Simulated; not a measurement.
# AlGa+ (doublet): PBE, BLYP, r2SCAN, B97M-V, PBE0, B3LYP, wB97M-V over vertical spin and charge gaps, def2-QZVPP

Aim: run AlGa+ (doublet) with these functionals over vertical spin and charge gaps, and hold them against the top wave-function level at the same points.

Program: an electronic-structure code, Gaussian basis. Level of theory: def2-QZVPP, all electrons in the functionals. These are calculated values, not measurements.

Plan: PBE, BLYP, r2SCAN, B97M-V, PBE0, B3LYP, wB97M-V, at charge 1, doublet; charge 0, singlet; charge 0, triplet; charge 1, quartet.

8 further runs of the same task are left out: 8 set aside as unsound or not needed.

**1. What is computed**

The geometry is a PBE0/def2-TZVP stationary point (not a proven minimum). No spin-orbit coupling is included. The filled d shell of Ga may be among the frozen orbitals whatever the setting's name suggests; the logs give the count.

2 atoms, charge 1, spin multiplicity 2.

Atoms are counted from 1 here; the program's logs count them from 0.

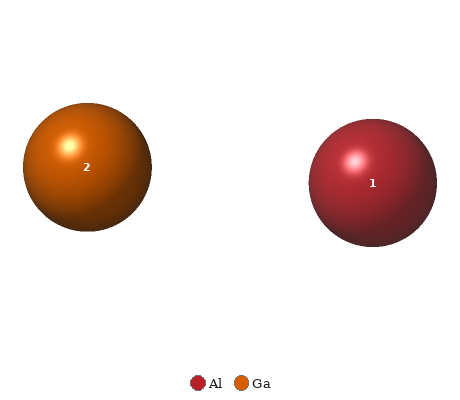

The geometry (aluminium red, gallium orange); atoms are numbered from 1 in the order of the file.

Geometry (Å):

| atom | x (Å) | y (Å) | z (Å) |
| --- | --- | --- | --- |
| Al1 | 0.0000 | 0.0000 | 0.0000 |
| Ga2 | 0.0000 | 0.0000 | 3.2403 |

No dispersion term is added; B97M-V, wB97M-V hold VV10 nonlocal correlation. B3LYP takes the VWN-RPA correlation.

The geometry shown and the zero of energy belong to the point charge 1, doublet. The yardstick, RCCSD(T), and other wave-function levels (R restricted, U unrestricted, valence and pair active spaces) come from earlier runs.

**2. PBE, charge 1, doublet**

in.yaml

```yaml
crystal:
  periodic: [false, false, false]
  atoms:
    - {symbol: Al, position_ang: [0.000000, 0.000000, 0.000000]}
    - {symbol: Ga, position_ang: [0.000000, 0.000000, 3.240300]}
basis:
  gaussian: {orbitals: "def2-QZVPP.json"}
total_charge: 1
magnetization: {spin_polarized: true, initial_magnetization: 1}
hamiltonian: {xc: {name: PBE}}
output: {orbitals: {seedname: orbitals}}
```

Command:

```sh
dft run in.yaml --threads 1 --pin off --events-out ev --progress --plain --max-ram 2393MiB
```

What it wrote, cut to the lines that bear on the results:

```text
Functional definition: PBE
  name "PBE"
  cite "Perdew, Burke & Ernzerhof, Phys. Rev. Lett. 77, 3865 (1996) doi:10.1103/PhysRevLett.77.3865"
  parent pbe
[...]
855 factors; their error is unknown
[...]
mean field -58957.15529534 eV, -2166.6354945085 hartree, gradient 9.4e-6 eV, S^2 0.756175; 4 other end points of the search recorded, 0 dependent functions left out
reference -58957.15534234 eV, -2166.6354962358 hartree; 22, 21 occupied and 137, 138 virtual orbitals, 855 factors
Total energy: -58957.15534234 eV, -2166.6354962358 hartree
```

It took 10 s on 1 thread of Arm Neoverse V1, shared host; peak memory 0.3 GiB.

From the report: ⟨S²⟩ of the determinant 0.756 (pure doublet: 0.75).

**3. PBE, charge 0, singlet**

Edit in.yaml of step 2 so:

```diff
@@ -7,4 +7,3 @@
   gaussian: {orbitals: "def2-QZVPP.json"}
-total_charge: 1
-magnetization: {spin_polarized: true, initial_magnetization: 1}
+magnetization: {spin_polarized: true, initial_magnetization: 0}
 hamiltonian: {xc: {name: PBE}}
```

The command is unchanged.

What it wrote, cut to the lines that bear on the results:

```text
Functional definition: PBE
  name "PBE"
  cite "Perdew, Burke & Ernzerhof, Phys. Rev. Lett. 77, 3865 (1996) doi:10.1103/PhysRevLett.77.3865"
  parent pbe
[...]
855 factors; their error is unknown
[...]
mean field -58962.84572479 eV, -2166.8446139338 hartree, gradient 3.7e-6 eV, S^2 0.916287; 20 other end points of the search recorded, 0 dependent functions left out
reference -58962.84576182 eV, -2166.8446152946 hartree; 22, 22 occupied and 137, 137 virtual orbitals, 855 factors
Total energy: -58962.84576182 eV, -2166.8446152946 hartree
```

It took 44 s on 1 thread of Arm Neoverse V1, shared host; peak memory 0.33 GiB.

From the report: ⟨S²⟩ of the determinant 0.916 (pure singlet: 0.00). The determinant is far from a pure spin state, so its energy mixes those of several spin states (harmless only where they are near-degenerate, as at dissociation).

From charge 1, doublet: -5.690 eV.

**4. PBE, charge 0, triplet**

Edit in.yaml of step 3 so:

```diff
@@ -7,3 +7,3 @@
   gaussian: {orbitals: "def2-QZVPP.json"}
-magnetization: {spin_polarized: true, initial_magnetization: 0}
+magnetization: {spin_polarized: true, initial_magnetization: 2}
 hamiltonian: {xc: {name: PBE}}
```

Same command.

What it wrote, cut to the lines that bear on the results:

```text
Functional definition: PBE
  name "PBE"
  cite "Perdew, Burke & Ernzerhof, Phys. Rev. Lett. 77, 3865 (1996) doi:10.1103/PhysRevLett.77.3865"
  parent pbe
[...]
855 factors; their error is unknown
[...]
mean field -58962.91604396 eV, -2166.8471981156 hartree, gradient 7.9e-6 eV, S^2 2.004445; 7 other end points of the search recorded, 0 dependent functions left out
reference -58962.91608484 eV, -2166.8471996181 hartree; 23, 21 occupied and 136, 138 virtual orbitals, 855 factors
Total energy: -58962.91608484 eV, -2166.8471996181 hartree
```

Wall time 18 s (1 thread of Arm Neoverse V1, shared host); peak memory 0.33 GiB.

From the report: ⟨S²⟩ of the determinant 2.004 (pure triplet: 2.00).

From charge 1, doublet: -5.761 eV.

**5. PBE, charge 1, quartet**

Edit in.yaml of step 4 so:

```diff
@@ -7,3 +7,4 @@
   gaussian: {orbitals: "def2-QZVPP.json"}
-magnetization: {spin_polarized: true, initial_magnetization: 2}
+total_charge: 1
+magnetization: {spin_polarized: true, initial_magnetization: 3}
 hamiltonian: {xc: {name: PBE}}
```

Same command.

What it wrote, cut to the lines that bear on the results:

```text
Functional definition: PBE
  name "PBE"
  cite "Perdew, Burke & Ernzerhof, Phys. Rev. Lett. 77, 3865 (1996) doi:10.1103/PhysRevLett.77.3865"
  parent pbe
[...]
855 factors; their error is unknown
[...]
mean field -58953.55891935 eV, -2166.5033301285 hartree, gradient 6.2e-6 eV, S^2 3.752518; 8 other end points of the search recorded, 0 dependent functions left out
reference -58953.55897229 eV, -2166.5033320741 hartree; 23, 20 occupied and 136, 139 virtual orbitals, 855 factors
Total energy: -58953.55897229 eV, -2166.5033320741 hartree
```

Wall time 20 s (1 thread of Arm Neoverse V1, shared host); peak memory 0.33 GiB.

From the report: ⟨S²⟩ of the determinant 3.753 (pure quartet: 3.75).

From charge 1, doublet: +3.596 eV.

**6. BLYP, charge 1, doublet**

Edit in.yaml of step 5 so:

```diff
@@ -8,4 +8,3 @@
 total_charge: 1
-magnetization: {spin_polarized: true, initial_magnetization: 3}
-hamiltonian: {xc: {name: PBE}}
-output: {orbitals: {seedname: orbitals}}
+magnetization: {spin_polarized: true, initial_magnetization: 1}
+hamiltonian: {xc: {name: BLYP}}
```

Launched as before.

What it wrote, cut to the lines that bear on the results:

```text
Functional definition: BLYP
  name "BLYP"
  cite "Becke, Phys. Rev. A 38, 3098 (1988) doi:10.1103/PhysRevA.38.3098"
  cite "Lee, Yang & Parr, Phys. Rev. B 37, 785 (1988) doi:10.1103/PhysRevB.37.785"
[...]
855 factors; their error is unknown
[...]
mean field -58971.36867575 eV, -2167.1578266046 hartree, gradient 3.4e-5 eV, S^2 0.754170; 4 other end points of the search recorded, 0 dependent functions left out
reference -58971.36896419 eV, -2167.1578372044 hartree; 22, 21 occupied and 137, 138 virtual orbitals, 855 factors
Total energy: -58971.36896419 eV, -2167.1578372044 hartree
```

Run time: 11 s. Hardware: 1 thread of Arm Neoverse V1, shared host; peak memory 0.29 GiB.

From the report: ⟨S²⟩ of the determinant 0.754 (pure doublet: 0.75).

**7. BLYP, charge 0, singlet**

Edit in.yaml of step 6 so:

```diff
@@ -7,4 +7,3 @@
   gaussian: {orbitals: "def2-QZVPP.json"}
-total_charge: 1
-magnetization: {spin_polarized: true, initial_magnetization: 1}
+magnetization: {spin_polarized: true, initial_magnetization: 0}
 hamiltonian: {xc: {name: BLYP}}
```

The command is unchanged.

What it wrote, cut to the lines that bear on the results:

```text
Functional definition: BLYP
  name "BLYP"
  cite "Becke, Phys. Rev. A 38, 3098 (1988) doi:10.1103/PhysRevA.38.3098"
  cite "Lee, Yang & Parr, Phys. Rev. B 37, 785 (1988) doi:10.1103/PhysRevB.37.785"
[...]
855 factors; their error is unknown
[...]
mean field -58976.87880104 eV, -2167.3603199741 hartree, gradient 1.7e-6 eV, S^2 0.894794; 21 other end points of the search recorded, 0 dependent functions left out
reference -58976.87905249 eV, -2167.3603292145 hartree; 22, 22 occupied and 137, 137 virtual orbitals, 855 factors
Total energy: -58976.87905249 eV, -2167.3603292145 hartree
```

Run time: 49 s. Hardware: 1 thread of Arm Neoverse V1, shared host; peak memory 0.35 GiB.

From the report: ⟨S²⟩ of the determinant 0.895 (pure singlet: 0.00). The determinant is far from a pure spin state, so its energy mixes those of several spin states (harmless only where they are near-degenerate, as at dissociation).

From charge 1, doublet: -5.510 eV.

**8. BLYP, charge 0, triplet**

Edit in.yaml of step 7 so:

```diff
@@ -7,3 +7,3 @@
   gaussian: {orbitals: "def2-QZVPP.json"}
-magnetization: {spin_polarized: true, initial_magnetization: 0}
+magnetization: {spin_polarized: true, initial_magnetization: 2}
 hamiltonian: {xc: {name: BLYP}}
```

Same command.

What it wrote, cut to the lines that bear on the results:

```text
Functional definition: BLYP
  name "BLYP"
  cite "Becke, Phys. Rev. A 38, 3098 (1988) doi:10.1103/PhysRevA.38.3098"
  cite "Lee, Yang & Parr, Phys. Rev. B 37, 785 (1988) doi:10.1103/PhysRevB.37.785"
[...]
855 factors; their error is unknown
[...]
mean field -58976.90330474 eV, -2167.3612204683 hartree, gradient 1.0e-5 eV, S^2 2.002952; 8 other end points of the search recorded, 0 dependent functions left out
reference -58976.90355665 eV, -2167.3612297258 hartree; 23, 21 occupied and 136, 138 virtual orbitals, 855 factors
Total energy: -58976.90355665 eV, -2167.3612297258 hartree
```

Run time: 22 s. Hardware: 1 thread of Arm Neoverse V1, shared host; peak memory 0.33 GiB.

From the report: ⟨S²⟩ of the determinant 2.003 (pure triplet: 2.00).

From charge 1, doublet: -5.535 eV.

**9. BLYP, charge 1, quartet**

Edit in.yaml of step 8 so:

```diff
@@ -7,3 +7,4 @@
   gaussian: {orbitals: "def2-QZVPP.json"}
-magnetization: {spin_polarized: true, initial_magnetization: 2}
+total_charge: 1
+magnetization: {spin_polarized: true, initial_magnetization: 3}
 hamiltonian: {xc: {name: BLYP}}
```

The command is unchanged.

What it wrote, cut to the lines that bear on the results:

```text
Functional definition: BLYP
  name "BLYP"
  cite "Becke, Phys. Rev. A 38, 3098 (1988) doi:10.1103/PhysRevA.38.3098"
  cite "Lee, Yang & Parr, Phys. Rev. B 37, 785 (1988) doi:10.1103/PhysRevB.37.785"
[...]
855 factors; their error is unknown
[...]
mean field -58967.48154841 eV, -2167.0149773094 hartree, gradient 1.5e-5 eV, S^2 3.751863; 8 other end points of the search recorded, 0 dependent functions left out
reference -58967.48183399 eV, -2167.0149878045 hartree; 23, 20 occupied and 136, 139 virtual orbitals, 855 factors
Total energy: -58967.48183399 eV, -2167.0149878045 hartree
```

It took 20 s on 1 thread of Arm Neoverse V1, shared host; peak memory 0.33 GiB.

From the report: ⟨S²⟩ of the determinant 3.752 (pure quartet: 3.75).

From charge 1, doublet: +3.887 eV.

**10. r2SCAN, charge 1, doublet**

Edit in.yaml of step 9 so:

```diff
@@ -8,3 +8,3 @@
 total_charge: 1
-magnetization: {spin_polarized: true, initial_magnetization: 3}
-hamiltonian: {xc: {name: BLYP}}
+magnetization: {spin_polarized: true, initial_magnetization: 1}
+hamiltonian: {xc: {name: r2SCAN}}
```

The command is unchanged.

What it wrote, cut to the lines that bear on the results:

```text
Functional definition: r2SCAN
  name "r2SCAN"
  cite "Furness, Kaplan, Ning, Perdew & Sun, J. Phys. Chem. Lett. 11, 8208 (2020) doi:10.1021/acs.jpclett.0c02405"
  cite "Furness, Kaplan, Ning, Perdew & Sun, J. Phys. Chem. Lett. 11, 9248 (2020) doi:10.1021/acs.jpclett.0c03077"
  parent r2scan
[...]
855 factors; their error is unknown
[...]
mean field -58967.20905770 eV, -2167.0049634607 hartree, gradient 3.1e-5 eV, S^2 0.770082; 4 other end points of the search recorded, 0 dependent functions left out
reference -58967.20907814 eV, -2167.0049642117 hartree; 22, 21 occupied and 137, 138 virtual orbitals, 855 factors
Total energy: -58967.20907814 eV, -2167.0049642117 hartree
```

Wall time 23 s (1 thread of Arm Neoverse V1, shared host); peak memory 0.33 GiB.

From the report: ⟨S²⟩ of the determinant 0.770 (pure doublet: 0.75).

**11. r2SCAN, charge 0, singlet**

Edit in.yaml of step 10 so:

```diff
@@ -7,4 +7,3 @@
   gaussian: {orbitals: "def2-QZVPP.json"}
-total_charge: 1
-magnetization: {spin_polarized: true, initial_magnetization: 1}
+magnetization: {spin_polarized: true, initial_magnetization: 0}
 hamiltonian: {xc: {name: r2SCAN}}
```

The command is unchanged.

What it wrote, cut to the lines that bear on the results:

```text
Functional definition: r2SCAN
  name "r2SCAN"
  cite "Furness, Kaplan, Ning, Perdew & Sun, J. Phys. Chem. Lett. 11, 8208 (2020) doi:10.1021/acs.jpclett.0c02405"
  cite "Furness, Kaplan, Ning, Perdew & Sun, J. Phys. Chem. Lett. 11, 9248 (2020) doi:10.1021/acs.jpclett.0c03077"
  parent r2scan
[...]
855 factors; their error is unknown
[...]
mean field -58973.01501942 eV, -2167.2183286183 hartree, gradient 1.6e-6 eV, S^2 0.989507; 18 other end points of the search recorded, 0 dependent functions left out
reference -58973.01504426 eV, -2167.2183295312 hartree; 22, 22 occupied and 137, 137 virtual orbitals, 855 factors
Total energy: -58973.01504426 eV, -2167.2183295312 hartree
```

Run time: 1.8 min. Hardware: 1 thread of Arm Neoverse V1, shared host; peak memory 0.4 GiB.

From the report: ⟨S²⟩ of the determinant 0.990 (pure singlet: 0.00). The determinant is far from a pure spin state, so its energy mixes those of several spin states (harmless only where they are near-degenerate, as at dissociation).

From charge 1, doublet: -5.806 eV.

**12. r2SCAN, charge 0, triplet**

Edit in.yaml of step 11 so:

```diff
@@ -7,3 +7,3 @@
   gaussian: {orbitals: "def2-QZVPP.json"}
-magnetization: {spin_polarized: true, initial_magnetization: 0}
+magnetization: {spin_polarized: true, initial_magnetization: 2}
 hamiltonian: {xc: {name: r2SCAN}}
```

Launched as before.

What it wrote, cut to the lines that bear on the results:

```text
Functional definition: r2SCAN
  name "r2SCAN"
  cite "Furness, Kaplan, Ning, Perdew & Sun, J. Phys. Chem. Lett. 11, 8208 (2020) doi:10.1021/acs.jpclett.0c02405"
  cite "Furness, Kaplan, Ning, Perdew & Sun, J. Phys. Chem. Lett. 11, 9248 (2020) doi:10.1021/acs.jpclett.0c03077"
  parent r2scan
[...]
855 factors; their error is unknown
[...]
mean field -58973.05291384 eV, -2167.2197212126 hartree, gradient 1.0e-5 eV, S^2 2.014424; 6 other end points of the search recorded, 0 dependent functions left out
reference -58973.05293738 eV, -2167.2197220776 hartree; 23, 21 occupied and 136, 138 virtual orbitals, 855 factors
Total energy: -58973.05293738 eV, -2167.2197220776 hartree
```

It took 31 s on 1 thread of Arm Neoverse V1, shared host; peak memory 0.37 GiB.

From the report: ⟨S²⟩ of the determinant 2.014 (pure triplet: 2.00).

From charge 1, doublet: -5.844 eV.

**13. r2SCAN, charge 1, quartet**

Edit in.yaml of step 12 so:

```diff
@@ -7,3 +7,4 @@
   gaussian: {orbitals: "def2-QZVPP.json"}
-magnetization: {spin_polarized: true, initial_magnetization: 2}
+total_charge: 1
+magnetization: {spin_polarized: true, initial_magnetization: 3}
 hamiltonian: {xc: {name: r2SCAN}}
```

Launched as before.

What it wrote, cut to the lines that bear on the results:

```text
Functional definition: r2SCAN
  name "r2SCAN"
  cite "Furness, Kaplan, Ning, Perdew & Sun, J. Phys. Chem. Lett. 11, 8208 (2020) doi:10.1021/acs.jpclett.0c02405"
  cite "Furness, Kaplan, Ning, Perdew & Sun, J. Phys. Chem. Lett. 11, 9248 (2020) doi:10.1021/acs.jpclett.0c03077"
  parent r2scan
[...]
855 factors; their error is unknown
[...]
mean field -58964.00819977 eV, -2166.8873341013 hartree, gradient 1.4e-5 eV, S^2 3.759961; 9 other end points of the search recorded, 0 dependent functions left out
reference -58964.00822395 eV, -2166.8873349898 hartree; 23, 20 occupied and 136, 139 virtual orbitals, 855 factors
Total energy: -58964.00822395 eV, -2166.8873349898 hartree
```

Run time: 42 s. Hardware: 1 thread of Arm Neoverse V1, shared host; peak memory 0.37 GiB.

From the report: ⟨S²⟩ of the determinant 3.760 (pure quartet: 3.75).

From charge 1, doublet: +3.201 eV.

**14. B97M-V, charge 1, doublet**

Edit in.yaml of step 13 so:

```diff
@@ -8,3 +8,3 @@
 total_charge: 1
-magnetization: {spin_polarized: true, initial_magnetization: 3}
-hamiltonian: {xc: {name: r2SCAN}}
+magnetization: {spin_polarized: true, initial_magnetization: 1}
+hamiltonian: {xc: {name: B97M-V}}
```

Launched as before.

What it wrote, cut to the lines that bear on the results:

```text
Functional definition: B97M-V
  name "B97M-V"
  cite "Mardirossian & Head-Gordon, J. Chem. Phys. 142, 074111 (2015) doi:10.1063/1.4907719"
  cite "Becke, J. Chem. Phys. 107, 8554 (1997) doi:10.1063/1.475007"
  cite "Vydrov & Van Voorhis, J. Chem. Phys. 133, 244103 (2010) doi:10.1063/1.3521275"
  # Of w^i u^j: cxij and so on, Table III.
[...]
  gx(w, u) = cx00 + cx01*u + cx02*u^2 + (cx10 + cx11*u)*w
[...]
  gos(w, u) = cos00 + cos01*u + cos03*u^3 + cos10*w + cos32*w^3*u^2
[...]
      + integral(e_c_pw_mod_opposite_spin*gos(b97_w_opposite, b97_u_opposite)) + vv10(b, c)
855 factors; their error is unknown
[...]
mean field -58956.71178253 eV, -2166.6191957134 hartree, gradient 2.1e-5 eV, S^2 0.757144; 4 other end points of the search recorded, 0 dependent functions left out
reference -58956.71184988 eV, -2166.6191981885 hartree; 22, 21 occupied and 137, 138 virtual orbitals, 855 factors
Total energy: -58956.71184988 eV, -2166.6191981885 hartree
```

Run time: 33 s. Hardware: 1 thread of Arm Neoverse V1, shared host; peak memory 0.4 GiB.

From the report: ⟨S²⟩ of the determinant 0.757 (pure doublet: 0.75).

**15. B97M-V, charge 0, singlet**

Edit in.yaml of step 14 so:

```diff
@@ -7,4 +7,3 @@
   gaussian: {orbitals: "def2-QZVPP.json"}
-total_charge: 1
-magnetization: {spin_polarized: true, initial_magnetization: 1}
+magnetization: {spin_polarized: true, initial_magnetization: 0}
 hamiltonian: {xc: {name: B97M-V}}
```

Same command.

What it wrote, cut to the lines that bear on the results:

```text
Functional definition: B97M-V
  name "B97M-V"
  cite "Mardirossian & Head-Gordon, J. Chem. Phys. 142, 074111 (2015) doi:10.1063/1.4907719"
  cite "Becke, J. Chem. Phys. 107, 8554 (1997) doi:10.1063/1.475007"
  cite "Vydrov & Van Voorhis, J. Chem. Phys. 133, 244103 (2010) doi:10.1063/1.3521275"
  # Of w^i u^j: cxij and so on, Table III.
[...]
  gx(w, u) = cx00 + cx01*u + cx02*u^2 + (cx10 + cx11*u)*w
[...]
  gos(w, u) = cos00 + cos01*u + cos03*u^3 + cos10*w + cos32*w^3*u^2
[...]
      + integral(e_c_pw_mod_opposite_spin*gos(b97_w_opposite, b97_u_opposite)) + vv10(b, c)
855 factors; their error is unknown
[...]
mean field -58962.30748547 eV, -2166.8248340036 hartree, gradient 1.0e-5 eV, S^2 0.838864; 21 other end points of the search recorded, 0 dependent functions left out
reference -58962.30753878 eV, -2166.8248359626 hartree; 22, 22 occupied and 137, 137 virtual orbitals, 855 factors
Total energy: -58962.30753878 eV, -2166.8248359626 hartree
```

Run time: 2.3 min. Hardware: 1 thread of Arm Neoverse V1, shared host; peak memory 0.44 GiB.

From the report: ⟨S²⟩ of the determinant 0.839 (pure singlet: 0.00). The determinant is far from a pure spin state, so its energy mixes those of several spin states (harmless only where they are near-degenerate, as at dissociation).

From charge 1, doublet: -5.596 eV.

**16. B97M-V, charge 0, triplet**

Edit in.yaml of step 15 so:

```diff
@@ -7,3 +7,3 @@
   gaussian: {orbitals: "def2-QZVPP.json"}
-magnetization: {spin_polarized: true, initial_magnetization: 0}
+magnetization: {spin_polarized: true, initial_magnetization: 2}
 hamiltonian: {xc: {name: B97M-V}}
```

Same command.

What it wrote, cut to the lines that bear on the results:

```text
Functional definition: B97M-V
  name "B97M-V"
  cite "Mardirossian & Head-Gordon, J. Chem. Phys. 142, 074111 (2015) doi:10.1063/1.4907719"
  cite "Becke, J. Chem. Phys. 107, 8554 (1997) doi:10.1063/1.475007"
  cite "Vydrov & Van Voorhis, J. Chem. Phys. 133, 244103 (2010) doi:10.1063/1.3521275"
  # Of w^i u^j: cxij and so on, Table III.
[...]
  gx(w, u) = cx00 + cx01*u + cx02*u^2 + (cx10 + cx11*u)*w
[...]
  gos(w, u) = cos00 + cos01*u + cos03*u^3 + cos10*w + cos32*w^3*u^2
[...]
      + integral(e_c_pw_mod_opposite_spin*gos(b97_w_opposite, b97_u_opposite)) + vv10(b, c)
855 factors; their error is unknown
[...]
mean field -58962.36375830 eV, -2166.8269019920 hartree, gradient 1.1e-5 eV, S^2 2.005341; 6 other end points of the search recorded, 0 dependent functions left out
reference -58962.36381613 eV, -2166.8269041171 hartree; 23, 21 occupied and 136, 138 virtual orbitals, 855 factors
Total energy: -58962.36381613 eV, -2166.8269041171 hartree
```

Wall time 47 s (1 thread of Arm Neoverse V1, shared host); peak memory 0.44 GiB.

From the report: ⟨S²⟩ of the determinant 2.005 (pure triplet: 2.00).

From charge 1, doublet: -5.652 eV.

**17. B97M-V, charge 1, quartet**

Edit in.yaml of step 16 so:

```diff
@@ -7,3 +7,4 @@
   gaussian: {orbitals: "def2-QZVPP.json"}
-magnetization: {spin_polarized: true, initial_magnetization: 2}
+total_charge: 1
+magnetization: {spin_polarized: true, initial_magnetization: 3}
 hamiltonian: {xc: {name: B97M-V}}
```

Launched as before.

What it wrote, cut to the lines that bear on the results:

```text
Functional definition: B97M-V
  name "B97M-V"
  cite "Mardirossian & Head-Gordon, J. Chem. Phys. 142, 074111 (2015) doi:10.1063/1.4907719"
  cite "Becke, J. Chem. Phys. 107, 8554 (1997) doi:10.1063/1.475007"
  cite "Vydrov & Van Voorhis, J. Chem. Phys. 133, 244103 (2010) doi:10.1063/1.3521275"
  # Of w^i u^j: cxij and so on, Table III.
[...]
  gx(w, u) = cx00 + cx01*u + cx02*u^2 + (cx10 + cx11*u)*w
[...]
  gos(w, u) = cos00 + cos01*u + cos03*u^3 + cos10*w + cos32*w^3*u^2
[...]
      + integral(e_c_pw_mod_opposite_spin*gos(b97_w_opposite, b97_u_opposite)) + vv10(b, c)
855 factors; their error is unknown
[...]
mean field -58953.05328223 eV, -2166.4847483071 hartree, gradient 2.2e-5 eV, S^2 3.752689; 8 other end points of the search recorded, 0 dependent functions left out
reference -58953.05335470 eV, -2166.4847509705 hartree; 23, 20 occupied and 136, 139 virtual orbitals, 855 factors
Total energy: -58953.05335470 eV, -2166.4847509705 hartree
```

It took 71 s on 1 thread of Arm Neoverse V1, shared host; peak memory 0.44 GiB.

From the report: ⟨S²⟩ of the determinant 3.753 (pure quartet: 3.75).

From charge 1, doublet: +3.658 eV.

(Continued in part 2 of 2.)
